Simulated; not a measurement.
Run report: GdHSe, single-point calculation

System: GdHSe (P-6m2, 3 atoms in the cell).
Method: DFT, PBEsol, plane waves, PAW, Ueff = 6 eV on Gd f, spin-polarised.

The structure derives from a Materials Project entry.

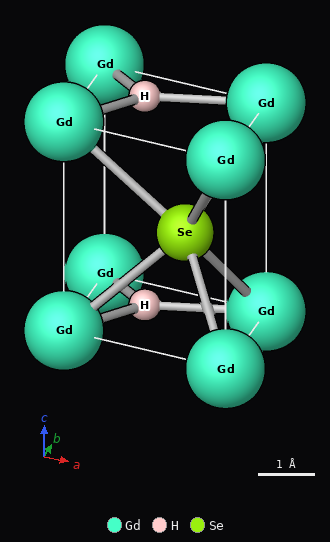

Figure 1. The input geometry (ball-and-stick view of the cell of the calculation, seen slightly off an axis). An atom can appear more than once, as a periodic image.

## Input
```yaml
crystal:
  lattice:
    - [3.8414214576, 0.0, 0.0]
    - [-1.9207107288, 3.3267685689, 0.0]
    - [0.0, 0.0, 3.8898541988]
  atoms:
    - { symbol: Gd, position: [0.0, 0.0, 0.0], spin: 7.54 }
    - { symbol: H, position: [0.3333333333, 0.6666666667, 0.0], spin: 2.0 }
    - { symbol: Se, position: [0.6666666667, 0.3333333333, 0.5], spin: 3.0 }
basis:
  ecutwfc: 420
kpoints:
  mp_grid: { grid: [9, 9, 6] }
hamiltonian:
  xc: pbesol
  hubbard: { sites: [{ species: Gd, l: f, u_eff: 6.0 }] }
scf:
  occupations: { method: fermi_dirac, width: 0.05 }
  lower_state_search: "off"
output:
  forces: true
  eigenvalues: true
  stress: true
magnetization:
  spin_polarized: true
```

Launch command:
```bash
dft run input.yaml --threads 8 --pin off --max-ram 14336MiB --backend cpu --events-out ev --progress --plain --runs-dir out
```

## Output
```
Gd: projections on atomic orbitals take those of the free atom [Kr 4d10] 4f7 5s2 5p6 5d1 6s2, of charge +0.00 (hamiltonian.pseudopotentials.projection_atoms); the dataset's partial waves leave at most 2.5e-4 of an orbital's norm unspanned inside its sphere
H: projections on atomic orbitals take those of the free atom 1s1, of charge +0.00 (hamiltonian.pseudopotentials.projection_atoms); the dataset's partial waves leave at most 1.2e-11 of an orbital's norm unspanned inside its sphere
Se: projections on atomic orbitals take those of the free atom [Ar] 3d10 4s2 4p4, of charge +0.00 (hamiltonian.pseudopotentials.projection_atoms); the dataset's partial waves leave at most 2.3e-6 of an orbital's norm unspanned inside its sphere
Engine: dft, aarch64-unknown-linux-gnu
Pseudopotentials: kind: paw
Pseudopotential: Gd, paw, valence charge 18, recommended cutoff 420 eV (normal), Gd.paw
Pseudopotential: H, paw, valence charge 1, recommended cutoff 420 eV (normal), H.paw
Pseudopotential: Se, paw, valence charge 16, recommended cutoff 420 eV (normal), Se.paw
Functional definition: PBEsol
  exchange = pbesol_x
  correlation = pbesol_c
Crystal: 3 atoms, lattice volume = 49.710 Å³
Basis set: ecut = 420 eV, 961 PW (Γ), exchange–correlation on 54×54×54 points (8 copies of the dense FFT grid, shifted against one another)
Bands: 29, of which v1, the nominal top of the filled ones, is band 18 counted from 1 (17 counted from 0)
Symmetry: 12 space group operations
Space group: P-6m2 (ITA 187), of the structure as read, at distance tolerance 3.7e-5 Å
Magnetic group: BNS 187.209 (UNI 1439), of the structure as read, at distance tolerance 3.7e-5 Å
k-points: 48 of 486 (time reversal used)
Non-local potential: Gd, projectors of the file, l = 0: 3, l = 1: 2, l = 2: 2, l = 3: 3
Non-local potential: H, projectors of the file, l = 0: 2, l = 1: 1
Non-local potential: Se, projectors of the file, l = 0: 2, l = 1: 2, l = 2: 3, l = 3: 1
PAW form: soft (Blöchl's): semilocal exchange-correlation on the pseudo side does not see the compensation charge
PAW frozen core: Gd, regenerated for the run's functional, and the local potential with it (the file was generated under x = pbe(κ = 0.804, μ = 0.2195149727645171), c = pbe(β = 0.06672455060314922))
PAW frozen core: Se, regenerated for the run's functional, and the local potential with it (the file was generated under x = pbe(κ = 0.804, μ = 0.2195149727645171), c = pbe(β = 0.06672455060314922))
PAW one-centre angular grid: Gd, 590 points (default); XC on 64 Gauss nodes
PAW one-centre angular grid: H, 110 points (default); XC on 64 Gauss nodes
PAW one-centre angular grid: Se, 590 points (default); XC on 64 Gauss nodes
Initial density: superposition of atomic densities (chi_scale 0.1, normalization cell, long waves kept (reshape's long-wave potential 0.00 eV rms))
Starting moments: Σ|m| = 12.54 μB on 3 of 3 sites
Initial wavefunctions: pseudopotential atomic-orbital guess
Functional: x = pbesol(κ = 0.804, μ = 0.12345679012345678), c = pbesol(β = 0.046)
SCF iter   1: F=—  HF=-14667.580955 eV  |F-HF|=—  |Δ(HF+E_count)|=         —  Δρ=2.73e-1 (↑2.73e-1 ↓2.60e-1)  dr2=6.04e0  dr2_m=3.16e1  M=7.068 μB ∫|m|=7.218 μB  β_m=0.30  ethr=3.10e-3  ⟨swp⟩=5.9  Hψ=11726  notcnv=0
preconditioner: auto → Kerker (q_TF=auto, 2.573 Å⁻¹)  [metal: Δε(μ)=0.032 eV  Ē_g=14.801 eV  σ=0.050 eV  W_gap=0.16  n_scr=20 (ndim 8)  ℏωp=25.3 eV  f_vac=0.000  D(μ)=0.69/eV (n_scr^D=0)]
spin=Collinear: Kerker preconditioning applied to the charge; magnetization (m = ρ↑ − ρ↓) channel mixes plain (no charge-response kernel on spin).
SCF iter   2: F=—  HF=-14670.133174 eV  |F-HF|=—  |Δ(HF+E_count)|=    2.55e0  Δρ=1.95e-1 (↑1.95e-1 ↓1.89e-1)  dr2=3.04e0  dr2_m=1.64e1  M=7.001 μB ∫|m|=7.193 μB  β_m=0.30  ethr=3.10e-3  ⟨swp⟩=3.0  Hψ=5413  notcnv=0  defer=227
preconditioner: auto → Resta (q_TF=auto, 2.573 Å⁻¹)  ε∞=3.9  [insulator: Δε(μ)=0.241 eV  Ē_g=14.960 eV  σ=0.050 eV  W_gap=0.82  n_scr=20 (ndim 8)  ℏωp=25.3 eV  f_vac=0.000  D(μ)=0.02/eV (n_scr^D=0)  ε∞_Penn≈3.9]
spin=Collinear: Resta preconditioning applied to the charge; magnetization (m = ρ↑ − ρ↓) channel mixes plain (no charge-response kernel on spin).
SCF iter   3: F=—  HF=-14670.767893 eV  |F-HF|=—  |Δ(HF+E_count)|=   6.35e-1  Δρ=1.41e-1 (↑1.41e-1 ↓1.36e-1)  dr2=1.97e-1  dr2_m=8.68e0  M=7.000 μB ∫|m|=7.148 μB  β_m=0.30  ethr=3.10e-3  ⟨swp⟩=3.4  Hψ=5185  notcnv=0  defer=224
SCF iter   4: F=—  HF=-14671.437330 eV  |F-HF|=—  |Δ(HF+E_count)|=   6.69e-1  Δρ=1.00e-1 (↑1.00e-1 ↓9.71e-2)  dr2=4.70e-2  dr2_m=4.42e0  M=7.000 μB ∫|m|=7.139 μB  β_m=0.30  ethr=5.62e-4  ⟨swp⟩=2.7  Hψ=6372  notcnv=0  defer=227
SCF iter   5: F=—  HF=-14671.805550 eV  |F-HF|=—  |Δ(HF+E_count)|=   3.68e-1  Δρ=7.03e-2 (↑6.85e-2 ↓7.03e-2)  dr2=8.35e-3  dr2_m=2.19e0  M=7.000 μB ∫|m|=7.139 μB  β_m=0.30  ethr=1.34e-4  ⟨swp⟩=2.9  Hψ=5863  notcnv=0  defer=227
SCF iter   6: F=—  HF=-14671.982410 eV  |F-HF|=—  |Δ(HF+E_count)|=   1.77e-1  Δρ=4.95e-2 (↑4.95e-2 ↓4.95e-2)  dr2=7.37e-4  dr2_m=1.12e0  M=7.000 μB ∫|m|=7.147 μB  β_m=0.30  ethr=2.39e-5  ⟨swp⟩=2.0  Hψ=5610  notcnv=0  defer=227
SCF iter   7: F=—  HF=-14672.076562 eV  |F-HF|=—  |Δ(HF+E_count)|=   9.42e-2  Δρ=3.51e-2 (↑3.50e-2 ↓3.51e-2)  dr2=2.18e-4  dr2_m=5.60e-1  M=7.000 μB ∫|m|=7.155 μB  β_m=0.30  ethr=2.11e-6  ⟨swp⟩=2.5  Hψ=4807  notcnv=0  defer=227
Mixer restart at iter 7: flushing history
spin-set hold released at iteration 7 (site moments contracting): the magnetisation degrees of freedom join the quasi-Newton model from the next iteration; the mixer history was flushed
SCF iter   8: F=—  HF=-14672.123878 eV  |F-HF|=—  |Δ(HF+E_count)|=   4.73e-2  Δρ=2.49e-2 (↑2.47e-2 ↓2.49e-2)  dr2=1.15e-4  dr2_m=2.80e-1  M=7.000 μB ∫|m|=7.161 μB  β_m=0.65  ethr=6.24e-7  ⟨swp⟩=2.4  Hψ=4941  notcnv=0  defer=227
SCF iter   9: F=—  HF=-14672.172283 eV  |F-HF|=—  |Δ(HF+E_count)|=   4.84e-2  Δρ=4.06e-4 (↑3.98e-4 ↓4.06e-4)  dr2=3.14e-5  dr2_m=6.55e-5  M=7.000 μB ∫|m|=7.179 μB  β_m=0.80  ethr=3.27e-7  ⟨swp⟩=3.8  Hψ=7126  notcnv=0  defer=227
SCF iter  10: F=—  HF=-14672.172345 eV  |F-HF|=—  |Δ(HF+E_count)|=   6.19e-5  Δρ=1.59e-4 (↑1.59e-4 ↓1.36e-4)  dr2=1.29e-6  dr2_m=9.69e-6  M=7.000 μB ∫|m|=7.181 μB  β_m=0.90  ethr=8.97e-8  ⟨swp⟩=2.0  Hψ=4098  notcnv=0  defer=227
SCF iter  11: F=—  HF=-14672.172359 eV  |F-HF|=—  |Δ(HF+E_count)|=   1.36e-5  Δρ=7.29e-5 (↑7.29e-5 ↓6.43e-5)  dr2=4.38e-6  dr2_m=9.84e-7  M=7.000 μB ∫|m|=7.182 μB  β_m=0.72  ethr=3.68e-9  ⟨swp⟩=3.0  Hψ=4844  notcnv=0  defer=227
SCF iter  12: F=—  HF=-14672.172356 eV  |F-HF|=—  |Δ(HF+E_count)|=   3.34e-6  Δρ=1.77e-5 (↑1.77e-5 ↓1.64e-5)  dr2=9.64e-8  dr2_m=1.12e-7  M=7.000 μB ∫|m|=7.182 μB  β_m=0.86  ethr=2.86e-10  ⟨swp⟩=10.1  Hψ=16581  notcnv=0
SCF iter  13: F=-14672.172356 eV  HF=-14672.172356 eV  |F-HF|=3.56e-8  |Δ(HF+E_count)|=   9.35e-8  Δρ=3.61e-6 (↑2.90e-6 ↓3.61e-6)  dr2=1.50e-8  dr2_m=2.61e-9  M=7.000 μB ∫|m|=7.182 μB  ethr=2.75e-10  ⟨swp⟩=6.1  Hψ=11061  notcnv=0
SCF 1 converged in 13 iterations: F = -14672.172356 eV  dr2 = 1.50e-8
  greatest PAW one-centre occupation: 1.000 electrons in one spin orbital (limit 2), on the Se atom at site 2 (counted from 0), in its partial waves of l = 2
```

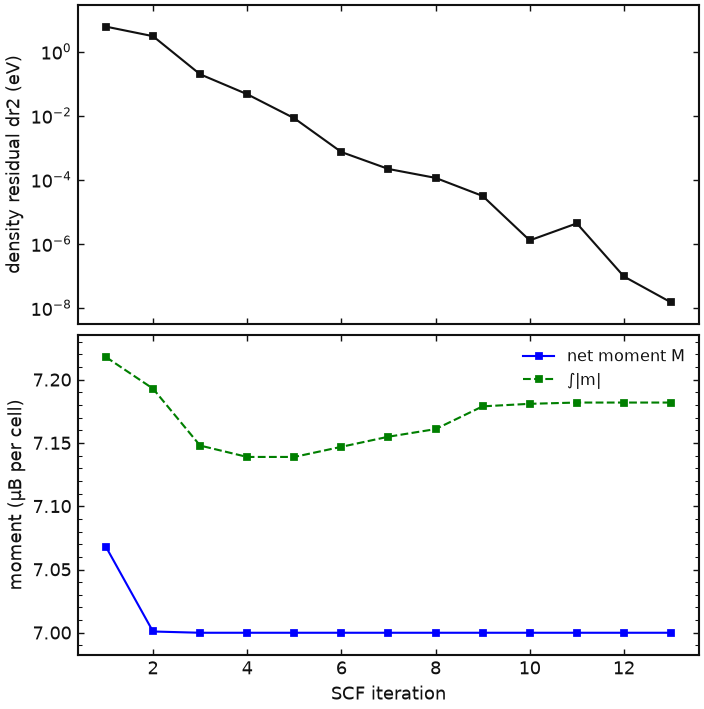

Figure 2. Convergence of the self-consistent field: density residual dr2 and magnetic moment against the SCF iteration. The residual comes down, with one marked jump up, by a factor of about 3, at step 11. The net moment stays at 7.0 μB per cell.

```
SCF converged after 13 iterations
Magnetization: 7.0000 μB (21.0000 up, 14.0000 down)
Absolute magnetization: 7.1788 μB (∫|ρ↑−ρ↓|, with the PAW one-centre terms)
Spin contamination: 0.0114 ħ² per cell (⟨S²⟩ above its minimum at these occupations)
Per-site moments (μB) at R_I (Å): [(6.833274505923119, 0.914861356450834), (-0.019788067110974097, 0.914861356450834), (-0.05989010112945708, 1.2168107480668178)]
Free energy (F): -14672.172356 eV
Harris-Foulkes:  -14672.172356 eV  (|F-HF|=3.56e-8)
Internal energy: -14672.172356 eV  (E = F + TS)
E sigma→0 (E₀):  -14672.172356 eV
Entropy (-TS):   -0.000000 eV (-0.000 meV/atom)
Fermi energy:    13.028312 eV
--- Per-component energies (eV) ---
  E_band       = -349.711747
  E_kinetic    = 540.373950
  E_local      = -4130.194144  (includes V_loc(G=0)·N_el)
  E_nonlocal   = -304.070061
  E_hartree    = 1908.389653
  E_xc         = -347.350889
  E_vxc        = -366.684610  (∫ρ·V_xc dr)
  E_hubbard    = 0.110128  (on-site DFT+U / exact-exchange correction)
  E_vhub       = -20.863807  (the Hubbard potential's part of the band-sum identity)
  E_paw        = -8212.824922  (= ΣΔE_a)
  E_vpaw       = 114.952306  (= ΣTr[D̂ρ^β])
  E_aug_tail   = -0.001826  (compensation charges beyond the density's cutoff)
  E_ewald      = -4128.273867
  E_core_change = 1.669621  (= ΣΔE_core)
  E_smearing   = -0.000000  (= −TS)
  E_closure    = 0.000000  (closes the sum)
  Σ components = -14672.172356   (vs F -14672.172356, Δ=0.00e0)
--- Forces (eV/Å), atoms counted from 1 ---
  atom   1  Gd     0.00000000     0.00000000     0.00000000
  atom   2  H     -0.00000000     0.00000000     0.00000000
  atom   3  Se     0.00000000     0.00000000     0.00000000
  max |Σ_I F_I| component: 5.84e-17 eV/Å
--- Stress (GPa, compression-positive) ---
       -0.028136      -0.000000       0.000000
        0.000000      -0.028136       0.000000
        0.000000       0.000000      -0.011387
  P = ⅓ Tr σ = -0.0226 GPa (-0.226 kbar)
--- Band table (eV; the first three rows and the last of 96) ---
  k-point 0 ↑: bands = ["-34.7127", "-34.7111", "-34.7111", "-34.6894", "-34.6894", "-32.3194", "-9.6767", "-9.5623", "-9.5623", "-0.9045", "4.8726", "4.9505", "4.9672", "4.9672", "4.9748", "4.9748", "5.0474", "8.7358", "10.6321", "10.6321", "10.8975", "13.5523", "16.1571", "16.1571", "16.2728", "16.2728", "19.4894", "21.6604", "21.6604"]
  k-point 1 ↑: bands = ["-34.7125", "-34.7111", "-34.7111", "-34.6894", "-34.6894", "-32.3173", "-9.7503", "-9.5569", "-9.5569", "-0.6839", "4.8752", "4.9414", "4.9630", "4.9630", "4.9807", "4.9807", "5.0475", "7.8474", "10.7577", "10.7577", "11.4973", "14.0478", "14.8786", "14.8786", "17.0474", "17.0474", "20.3390", "21.8016", "21.8016"]
  k-point 2 ↑: bands = ["-34.7123", "-34.7111", "-34.7111", "-34.6894", "-34.6894", "-32.3129", "-9.8920", "-9.5461", "-9.5461", "-0.1980", "4.8788", "4.9360", "4.9478", "4.9478", "4.9998", "4.9998", "5.0477", "6.5449", "11.0158", "11.0158", "12.2231", "14.0356", "14.0356", "15.4957", "16.4704", "16.4704", "19.5483", "23.3491", "23.6138"]
  k-point 47 ↓: bands = ["-34.7228", "-34.7223", "-34.7220", "-34.6998", "-34.6997", "-29.2125", "-7.6370", "-7.6255", "-7.6045", "0.0353", "8.2678", "8.9791", "9.5829", "10.1908", "15.7615", "16.0865", "16.1381", "16.1555", "16.2063", "16.2214", "16.2218", "17.3447", "17.5021", "18.6406", "19.3147", "19.9825", "20.3444", "20.9432", "22.0860"]
Occupation matrices written to [file]
```

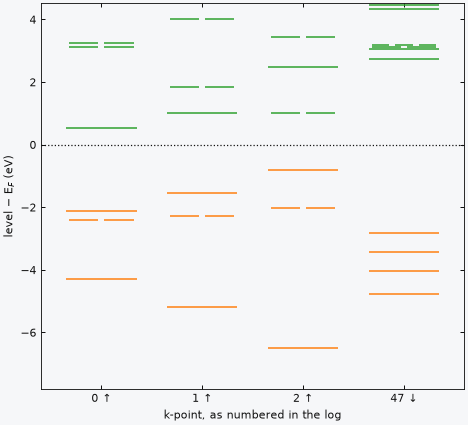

Figure 3. Kohn–Sham levels near the Fermi level (dotted) at the few k-points that the log prints; levels within 0.02 eV of each other stand side by side. Among these points the highest filled and lowest empty levels are 1.33 eV apart; the gap on the full mesh, 1.05 eV, has an edge at a point that isn't printed.

## Results in brief

```tsv
quantity	value
outcome	converged
space group (tolerance 0.01 Å)	P-6m2 (187)
electrons treated	35
free energy	−14672.1724 eV
Fermi energy	13.028 eV
gap on the k-point mesh	1.05 eV
net moment of the cell	7.00 μB
integrated absolute moment	7.18 μB
pressure	−0.02 GPa
largest force (length of the vector)	under 0.001 eV/Å
hardware	8 threads of Arm Neoverse V1, 24 GiB of memory available, shared host
wall time	4.1 s (CPU time 28 s)
peak memory	0.55 GiB
```

Settings chosen away from the usual ones: scf.occupations.method set to fermi_dirac (from gaussian); scf.occupations.width set to 0.05 (from 0.02). DFT+U on an f shell has many self-consistent states, and spin–orbit coupling is left out here.
